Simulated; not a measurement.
# Functionals and the couplings of ZnAu (Pm-3m)

Wanted: frequencies and mean-square deformation potentials of ZnAu (Pm-3m) by level of theory.

Main program and level: unnamed code; DFT PBE, scalar-relativistic, plane waves, PAW, in the first sound run; inputs show where later runs differ.

### Step 1. Starting point

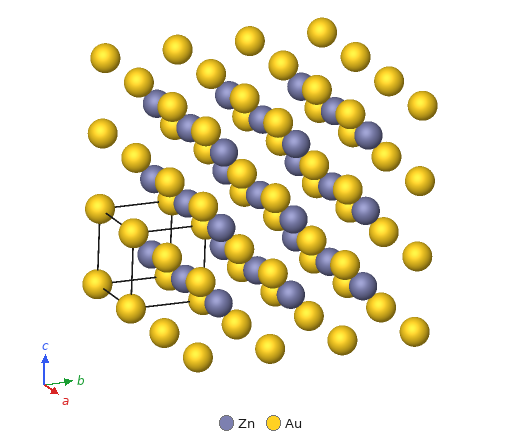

Start, viewed slightly off an axis; zinc blue, gold yellow. 3×3×3 cells are drawn. Some periodic images of atoms are drawn too.

### Step 2. Relaxation

Lattice constant and positions set the bands and the force constants, so the cell is relaxed first.

The input, input.yaml:

```yaml
crystal:
  lattice:
    - [3.147, 0.0, 0.0]
    - [0.0, 3.147, 0.0]
    - [0.0, 0.0, 3.147]
  atoms:
    - { symbol: Zn, position: [0.5, 0.5, 0.5] }
    - { symbol: Au, position: [0.0, 0.0, 0.0] }
kpoints:
  mp_grid: { grid: [10, 10, 10] }
hamiltonian:
  xc: pbe
scf:
  occupations: { method: gaussian, width: 0.1 }
output:
  forces: true
  stress: true
  eigenvalues: true
relax:
  adjacent_minimum: "off"
  f_tol: 0.005
  max_steps: 80
  cell: { stress_tol: 0.05 }
```

On the command line:

```console
> dft run input.yaml --threads 8 --pin off --max-ram 20480MiB --backend cpu --events-out ev --progress --plain --runs-dir out
```

Numbers of over 12 decimals in the logs are rounded to 6 here.

What it wrote:

```text
[the first part of the log is left out]
  E_hartree    = 1401.935626
  E_xc         = -365.567717
  E_vxc        = -327.736308  (∫ρ·V_xc dr)
  E_paw        = -11533.795228  (= ΣΔE_a)
  E_vpaw       = -757.529774  (= ΣTr[D̂ρ^β])
  E_aug_tail   = 0.001005  (compensation charges beyond the density's cutoff)
  E_ewald      = -4065.515704
  E_smearing   = -0.002686  (= −TS)
  E_closure    = 0.000000  (closes the sum)
  Σ components = -16468.785003   (vs F -16468.785003, Δ=0.00e0)
--- Forces (eV/Å), atoms counted from 1 ---
  atom   1  Zn    -0.00000000    -0.00000000    -0.00000000
  atom   2  Au    -0.00000000    -0.00000000    -0.00000000
  max |Σ_I F_I| component: 4.08e-30 eV/Å
--- Stress (GPa, compression-positive) ---
        0.000320       0.000000      -0.000000
        0.000000       0.000320      -0.000000
       -0.000000      -0.000000       0.000320
  P = ⅓ Tr σ = 0.0003 GPa (0.003 kbar)
--- Band table (eV; the first three rows and the last of 56) ---
  k-point 0: bands = ["-89.7901", "-41.2081", "-41.2081", "-41.2081", "5.9839", "8.3225", "8.3225", "8.9352", "8.9352", "8.9352", "10.9809", "10.9809", "12.5976", "12.5976", "12.5976", "21.2078", "21.2078", "21.2078", "24.6894", "28.1054"]
  k-point 1: bands = ["-89.7900", "-41.2114", "-41.2079", "-41.2079", "6.1564", "8.3566", "8.3695", "8.9329", "8.9329", "8.9482", "10.9569", "11.0287", "12.4752", "12.4752", "12.5848", "19.9159", "21.5253", "21.5253", "25.4437", "27.9481"]
  k-point 2: bands = ["-89.7898", "-41.2201", "-41.2072", "-41.2072", "6.6589", "8.4497", "8.4914", "8.9280", "8.9280", "8.9827", "10.8902", "11.1512", "12.1768", "12.1768", "12.5508", "17.7880", "22.4087", "22.4087", "26.0638", "27.5480"]
  k-point 55: bands = ["-89.7877", "-41.2368", "-41.2368", "-41.2368", "8.6811", "8.6811", "8.6811", "9.2414", "9.2414", "10.0774", "10.0774", "10.0774", "13.2029", "13.2029", "17.5696", "19.6385", "19.9899", "19.9899", "19.9899", "21.9918"]
--- Relaxed structure (4 steps of the walk, 4 accepted, 1 SCFs on fresh bases) ---
  F+E_penalty+E_count = -16468.78500316 eV   max|allowed force component| = 1.118e-30 eV/Å   (the final SCF, on the basis selected at the relaxed cell)
  cell:  # Å, volume = 32.3119 Å³
    - [3.185084, 0, 0]
    - [0, 3.185084, 0]
    - [0, 0, 3.185084]
  atoms:
    - { symbol: Zn, position: [0.5, 0.5, 0.5] }
    - { symbol: Au, position: [0, 0, 0] }
```

The job ended after 2.1 s (8 threads of Arm Neoverse V2, shared host; peak memory 0.36 GiB; 11 s of CPU time).

Relaxation path:

| step | energy less that of the first step (eV) | largest force component (eV/Å) | pressure (GPa) | volume (Å³) |
| --- | --- | --- | --- | --- |
| 1 | 0.0000 | 0.0000 | 4.71 | 31.17 |
| 2 | -0.0115 | 0.0000 | -1.99 | 32.89 |
| 3 | -0.0155 | 0.0000 | -0.17 | 32.36 |
| 4 | -0.0155 | 0.0000 | 0.01 | 32.31 |
| 5 | -0.0162 | 0.0000 | 0.00 | 32.31 |

The log counts 1 steps on a newly chosen plane-wave basis, not all of them marked here; energy and pressure can jump at such steps.

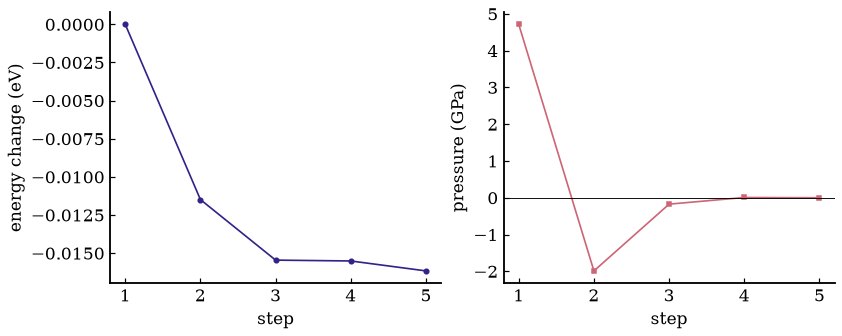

Energy and pressure along the relaxation.

| conventional cell, symmetrised | before | after | change |
| --- | --- | --- | --- |
| a (Å) | 3.147 | 3.185 | +1.2 % |
| b (Å) | 3.147 | 3.185 | +1.2 % |
| c (Å) | 3.147 | 3.185 | +1.2 % |
| volume (Å³/atom) | 15.58 | 16.16 | +3.7 % |

Final coordinates:

```xyz
2
Lattice="3.1851 0.0000 0.0000 0.0000 3.1851 0.0000 0.0000 0.0000 3.1851" Properties=species:S:1:pos:R:3 pbc="T T T"
Zn    1.5925    1.5925    1.5925
Au    0.0000    0.0000    0.0000
```

This step gave:

| Quantity | Value |
| --- | --- |
| pressure | 3.20e-4 GPa |
| volume per atom | 16.16 Å³/atom |
| metallic on mesh | yes |
| gap on the k-mesh | 0 eV |

The largest force is now zero by symmetry and the largest stress component 3.2e-4 GPa, small enough for phonons.

### Step 3. Couplings from displaced supercells: Gaussian smearing of 0.3 eV

Displaced supercells give the couplings at their own wavevectors under any functional, without linear response.

The input, input.yaml:

```yaml
crystal:
  lattice:
    - [3.1850844882, 0.0, 0.0]
    - [0.0, 3.1850844882, 0.0]
    - [0.0, 0.0, 3.1850844882]
  atoms:
    - { symbol: Zn, position: [0.5, 0.5, 0.5] }
    - { symbol: Au, position: [0.0, 0.0, 0.0] }
kpoints:
  mp_grid: { grid: [8, 8, 8] }
hamiltonian:
  xc: pbe
scf:
  occupations: { method: gaussian, width: 0.3 }
output:
  eigenvalues: true
phonons:
  method: fd
  supercell: [2, 2, 2]
  temperatures: { t_max: 1000, t_step: 50 }
  qpath:
    path:
      - [[0.0, 0.0, 0.0], [0.0, 0.5, 0.0], [0.5, 0.5, 0.0], [0.0, 0.0, 0.0], [0.5, 0.5, 0.5], [0.0, 0.5, 0.0]]
      - [[0.5, 0.5, 0.5], [0.5, 0.5, 0.0]]
    npoints: 10
  commensurate_couplings: { mesh: [16, 16, 16] }
```

What it wrote:

```text
[...]
Crystal: 16 atoms, lattice volume = 258.495 Å³
Basis set: ecut = 420 eV, 5041 PW (Γ), exchange–correlation on 90×90×90 points (8 copies of the dense FFT grid, shifted against one another)
Bands: 160, of which v1, the nominal top of the filled ones, is band 124 counted from 1 (123 counted from 0)
Symmetry: 384 space group operations
k-points: 10 of 64
[...]
SCF iter   1: F=—  HF=-131750.389341 eV  |F-HF|=—  |Δ(HF+E_count)|=         —  Δρ=1.04e-7  dr2=2.82e-11  ethr=1.00e-12  ⟨swp⟩=3.0  Hψ=3986  notcnv=0  defer=30
[...]
SCF iter   2: F=-131750.389341 eV  HF=-131750.389341 eV  |F-HF|=2.91e-11  |Δ(HF+E_count)|=  2.91e-11  Δρ=6.03e-8  dr2=8.40e-12  ethr=1.00e-12  ⟨swp⟩=6.3  Hψ=4926  notcnv=0
SCF 1 converged in 2 iterations: F = -131750.389341 eV  dr2 = 8.40e-12
[...]
Crystal: 2 atoms, lattice volume = 32.312 Å³
Basis set: ecut = 420 eV, 619 PW (Γ), exchange–correlation on 48×48×48 points (8 copies of the dense FFT grid, shifted against one another)
Bands: 20, of which v1, the nominal top of the filled ones, is band 16 counted from 1 (15 counted from 0)
Symmetry: 48 space group operations
k-points: 35 of 512
[...]
SCF iter   1: F=—  HF=-16468.797777 eV  |F-HF|=—  |Δ(HF+E_count)|=         —  Δρ=1.99e-3  dr2=1.17e-3  ethr=1.77e-3  ⟨swp⟩=4.8  Hψ=2750  notcnv=0
[...]
SCF iter   8: F=-16468.798668 eV  HF=-16468.798668 eV  |F-HF|=1.46e-11  |Δ(HF+E_count)|=  2.07e-10  Δρ=1.21e-7  dr2=2.09e-12  ethr=1.00e-12  ⟨swp⟩=2.6  Hψ=1511  notcnv=0
SCF 2 converged in 8 iterations: F = -16468.798668 eV  dr2 = 2.09e-12
[...]
NSCF: frozen V_eff on 165 k-points
phonons: the bands overlap, so this run is a metal and interpolates without the dipole-dipole term. If the crystal is really an insulator or semiconductor, its LO-TO splitting is missing
Symmetry: 6 space group operations
k-points: 13 of 64 (time reversal used)
iter 1 solved again at ethr=5.97e-8 eV; its pass at ethr=3.10e-3 eV (dr2=1.48e-4 eV) is discarded
[...]
SCF iter   8: F=-131750.389330 eV  HF=-131750.389330 eV  |F-HF|=5.82e-11  |Δ(HF+E_count)|=    0.00e0  Δρ=2.83e-8  dr2=1.94e-12  ethr=1.00e-12  ⟨swp⟩=5.2  Hψ=8558  notcnv=0
SCF 3 converged in 8 iterations: F = -131750.389330 eV  dr2 = 1.94e-12
[...]
Symmetry: 4 space group operations
k-points: 21 of 64 (time reversal used)
[...]
SCF iter   1: F=—  HF=-131750.389339 eV  |F-HF|=—  |Δ(HF+E_count)|=         —  Δρ=1.17e-4  dr2=2.45e-5  ethr=3.67e-9  ⟨swp⟩=3.0  Hψ=12106  notcnv=0  defer=25
eigensolver tolerance schedule calibrated: the retry pair's looser diagonalisation under-reported the residual by θ = 0.63 (0.11/decade); ethr = c·dr2/N_el runs at the constant in force after the calibration composes with the one it found (an armed cap, an earlier calibration), c = 8.9e-2
SCF iter   2: F=—  HF=-131750.389331 eV  |F-HF|=—  |Δ(HF+E_count)|=   7.95e-6  Δρ=5.60e-5  dr2=5.54e-6  ethr=3.67e-9  ⟨swp⟩=2.0  Hψ=4716  notcnv=0  defer=25
[...]
SCF iter   9: F=-131750.389329 eV  HF=-131750.389329 eV  |F-HF|=5.82e-11  |Δ(HF+E_count)|=  5.82e-11  Δρ=1.52e-8  dr2=5.53e-13  ethr=1.00e-12  ⟨swp⟩=5.0  Hψ=11834  notcnv=0
SCF 4 converged in 9 iterations: F = -131750.389329 eV  dr2 = 5.53e-13
[...]
SCF converged after 2 iterations
Free energy (F): -131750.389341 eV
[...]
Internal energy: -131750.235145 eV  (E = F + TS)
E sigma→0 (E₀):  -131750.312243 eV
Entropy (-TS):   -0.154197 eV (-9.637 meV/atom)
Fermi energy:    16.230536 eV
[...]
--- Band table (eV; the first three rows and the last of 10) ---
  k-point 0: bands = [... 120 lower, 14.4372, 14.4372, 14.4372, 14.4372, 14.4372, 17.0056, 17.0056, 17.0056, ... 32 higher]
  k-point 1: bands = [... 120 lower, 14.1822, 14.1822, 14.6913, 15.2553, 15.2553, 17.0807, 17.7764, 18.1468, ... 32 higher]
  k-point 2: bands = [... 120 lower, 14.0313, 14.0313, 16.7629, 16.7629, 16.8340, 16.8340, 16.8340, 16.8340, ... 32 higher]
  k-point 9: bands = [... 120 lower, 18.8750, 18.8750, 18.8750, 18.8750, 18.8750, 18.8750, 18.8750, 18.8750, ... 32 higher]
--- Phonons: 2 displaced members + reference (amplitude 0.0025 Å, Σ member SCF iterations 17) ---
  symmetry images taken by strict's conditions (phonons.symmetry_images: auto; settled by the electron–phonon couplings asked for (phonons.commensurate_couplings))
  ASR residual: 7.628e-4 → 0.000e0 eV/Å²; symmetrization residual: 2.368e-5 eV/Å²
  largest component of a force at the reference: 2.8e-28 eV/Å
  ASR residual per site (eV/Å²): 2.11e-4 7.63e-4
  Γ frequencies (cm⁻¹): 0.00 0.00 0.00 130.00 130.00 130.00
  density of states and harmonic sums: on the 20×20×20 q-mesh, interpolated from the force constants of a 2×2×2 supercell (no non-analytic term)
  largest difference from the sums on the solved wave vectors: F 5.92e-2 eV, S 9.15e-5 and C_V 3.23e-5 eV/K
  zero-point energy: 0.034375 eV/cell   skipped modes (ω ≤ 0): 3   left out of the sums: 6.25e-5 of the cell's modes: C_V's classical limit lies that fraction below 3 k_B per atom; for a crystal, a wire or a layer, F and S can be off by more, and a phonons.interpolated_qmesh denser along its periods is the remedy for the sampling
--- Electron–phonon couplings at the supercell's wavevectors ---
  state of the undisplaced supercell: not shown to be the lowest
  width 0.196 eV: 0.1473 states/eV per spin and cell of the deck; 1.0 effective pairs of levels carry the sum of the wavevector with the fewest (too few for a mean over the Fermi surface: type a denser kpoints.mp_grid, or phonons.commensurate_couplings.mesh where the run serves it)
[...]
the sum of the mean-square elements of a wavevector's modes changes by up to 60832599 % from one width to the next
  largest symmetry spillage (the part of a state that a symmetry operation carries out of the states read, times the state's relative weight): 2.4e-15; largest part of a state at the Fermi level at other wavevectors: 1.6e-15; largest part that the displaced supercells' bands leave out of one (if empty, times its weight): 9.9e-7; largest element of a rigid motion over the largest of one site's: 3.0e-15
--- Electron–phonon couplings at the supercell's wavevectors, on the mesh [16, 16, 16] ---
  state of the deck's cell: not shown to be the lowest (behind its own solve no lower one is searched for)
  the Fermi level of this mesh's own levels, counted from the SCF's: 0.0422 eV
[...]
```

The job ended after 22 s (8 threads; peak memory 2.1 GiB; 2.7 min of CPU time).

This step gave:

| Item | Value |
| --- | --- |
| zero point energy | 0.03437 eV/cell |
| share of imaginary modes in the plain interpolation between solved wavevectors | 0 |
| highest frequency, solved or plainly interpolated | 161.7 cm⁻¹ |
| Debye temperature (second moment) | 193 K |

At the supercell's wavevectors; few wavevectors, no converged lambda. Couplings at the supercell's wavevectors:

| channel | q1 | q2 | q3 | star | mode | omega (meV) | lambda, width 0.196 eV | lambda, width 0.393 eV | <D²> (eV/Å)², width 0.196 eV | <D²> (eV/Å)², width 0.393 eV |
| --- | --- | --- | --- | --- | --- | --- | --- | --- | --- | --- |
| 1 | 0 | 0 | 0 | 1 | 4 | 16.12 | 2.12e-9 | 0.001089 | 9.61e-9 | 0.005845 |
| 1 | 0 | 0 | 0 | 1 | 5 | 16.12 | 2.12e-9 | 0.001089 | 9.61e-9 | 0.005845 |
| 1 | 0 | 0 | 0 | 1 | 6 | 16.12 | 2.12e-9 | 0.001089 | 9.61e-9 | 0.005845 |
| 1 | 0 | 0 | 0.5 | 3 | 1 | 5.955 | 0.00141 | 0.06049 | 0.03393 | 0.4843 |
| 1 | 0 | 0 | 0.5 | 3 | 2 | 5.955 | 0.00141 | 0.06049 | 0.03393 | 0.4843 |
| 1 | 0 | 0 | 0.5 | 3 | 3 | 11.48 | 0.01222 | 0.03493 | 1.093 | 1.039 |
| 1 | 0 | 0 | 0.5 | 3 | 4 | 14.22 | 1.53e-6 | 0.003306 | 7.00e-5 | 0.05012 |
| 1 | 0 | 0 | 0.5 | 3 | 5 | 14.22 | 1.53e-6 | 0.003306 | 7.00e-5 | 0.05012 |
| 1 | 0 | 0 | 0.5 | 3 | 6 | 19.14 | 0.07794 | 0.193 | 6.435 | 5.299 |
| 1 | 0 | 0.5 | 0.5 | 3 | 1 | 1.58 | 0.02443 | 0.0835 | 0.00303 | 0.01907 |
| 1 | 0 | 0.5 | 0.5 | 3 | 2 | 1.58 | 0.02443 | 0.0835 | 0.00303 | 0.01907 |
| 1 | 0 | 0.5 | 0.5 | 3 | 3 | 6.975 | 1.48e-13 | 1.07e-4 | 5.59e-13 | 7.44e-4 |
| 1 | 0 | 0.5 | 0.5 | 3 | 4 | 14.38 | 6.20e-8 | 1.22e-4 | 3.29e-7 | 0.001195 |
| 1 | 0 | 0.5 | 0.5 | 3 | 5 | 20.04 | 0.005584 | 0.0178 | 0.07072 | 0.4152 |
| 1 | 0 | 0.5 | 0.5 | 3 | 6 | 20.04 | 0.005584 | 0.0178 | 0.07072 | 0.4152 |
| 1 | 0.5 | 0.5 | 0.5 | 1 | 1 | 9.266 | 0.05249 | 0.1627 | 2.087 | 2.049 |
| 1 | 0.5 | 0.5 | 0.5 | 1 | 2 | 9.266 | 0.05249 | 0.1627 | 2.087 | 2.049 |
| 1 | 0.5 | 0.5 | 0.5 | 1 | 3 | 9.266 | 0.05249 | 0.1627 | 2.087 | 2.049 |
| 1 | 0.5 | 0.5 | 0.5 | 1 | 4 | 16.62 | 0.02922 | 0.09358 | 1.242 | 1.259 |
| 1 | 0.5 | 0.5 | 0.5 | 1 | 5 | 16.62 | 0.02922 | 0.09358 | 1.242 | 1.259 |
| 1 | 0.5 | 0.5 | 0.5 | 1 | 6 | 16.62 | 0.02922 | 0.09358 | 1.242 | 1.259 |

At the supercell's wavevectors; few wavevectors, no converged lambda. The same on a denser k mesh:

| channel | q1 | q2 | q3 | star | mode | omega (meV) | lambda, width 0.196 eV | lambda, width 0.393 eV | <D²> (eV/Å)², width 0.196 eV | <D²> (eV/Å)², width 0.393 eV |
| --- | --- | --- | --- | --- | --- | --- | --- | --- | --- | --- |
| 1 | 0 | 0 | 0 | 1 | 4 | 16.12 | 0.00533 | 0.01193 | 0.01223 | 0.05396 |
| 1 | 0 | 0 | 0 | 1 | 5 | 16.12 | 0.00533 | 0.01193 | 0.01223 | 0.05396 |
| 1 | 0 | 0 | 0 | 1 | 6 | 16.12 | 0.00533 | 0.01193 | 0.01223 | 0.05396 |
| 1 | 0 | 0 | 0.5 | 3 | 1 | 5.955 | 0.2556 | 0.1721 | 0.8323 | 0.945 |
| 1 | 0 | 0 | 0.5 | 3 | 2 | 5.955 | 0.2556 | 0.1721 | 0.8323 | 0.945 |
| 1 | 0 | 0 | 0.5 | 3 | 3 | 11.48 | 0.1134 | 0.06522 | 1.373 | 1.331 |
| 1 | 0 | 0 | 0.5 | 3 | 4 | 14.22 | 0.03881 | 0.02972 | 0.2393 | 0.3092 |
| 1 | 0 | 0 | 0.5 | 3 | 5 | 14.22 | 0.03881 | 0.02972 | 0.2393 | 0.3092 |
| 1 | 0 | 0 | 0.5 | 3 | 6 | 19.14 | 0.2867 | 0.1435 | 3.201 | 2.703 |
| 1 | 0 | 0.5 | 0.5 | 3 | 1 | 1.58 | 0.1363 | 0.1864 | 0.03082 | 0.05868 |
| 1 | 0 | 0.5 | 0.5 | 3 | 2 | 1.58 | 0.1363 | 0.1864 | 0.03082 | 0.05868 |
| 1 | 0 | 0.5 | 0.5 | 3 | 3 | 6.975 | 0.01486 | 0.04807 | 0.102 | 0.4594 |
| 1 | 0 | 0.5 | 0.5 | 3 | 4 | 14.38 | 1.09e-4 | 2.24e-4 | 0.001059 | 0.003022 |
| 1 | 0 | 0.5 | 0.5 | 3 | 5 | 20.04 | 0.04281 | 0.02443 | 0.9888 | 0.7853 |
| 1 | 0 | 0.5 | 0.5 | 3 | 6 | 20.04 | 0.04281 | 0.02443 | 0.9888 | 0.7853 |
| 1 | 0.5 | 0.5 | 0.5 | 1 | 1 | 9.266 | 0.05305 | 0.09155 | 1.446 | 1.522 |
| 1 | 0.5 | 0.5 | 0.5 | 1 | 2 | 9.266 | 0.05305 | 0.09155 | 1.446 | 1.522 |
| 1 | 0.5 | 0.5 | 0.5 | 1 | 3 | 9.266 | 0.05305 | 0.09155 | 1.446 | 1.522 |
| 1 | 0.5 | 0.5 | 0.5 | 1 | 4 | 16.62 | 0.05002 | 0.08098 | 1.457 | 1.438 |
| 1 | 0.5 | 0.5 | 0.5 | 1 | 5 | 16.62 | 0.05002 | 0.08098 | 1.457 | 1.438 |
| 1 | 0.5 | 0.5 | 0.5 | 1 | 6 | 16.62 | 0.05002 | 0.08098 | 1.457 | 1.438 |

Among the solved wavevectors the lowest mode, translations apart, is 12.7 cm⁻¹, so these are real on this k mesh.

(Part 1 of 2 ends here.)

[Logs are printed without paths, hosts, clocks, repeated set-up lines and the standing remarks that a program may print on its own settings, such as how far it seeks lower states.]

[Hosts, paths, dates, database ids (printed as entryN), source tags and the programs' standing remarks are cut or masked in the printed files.]
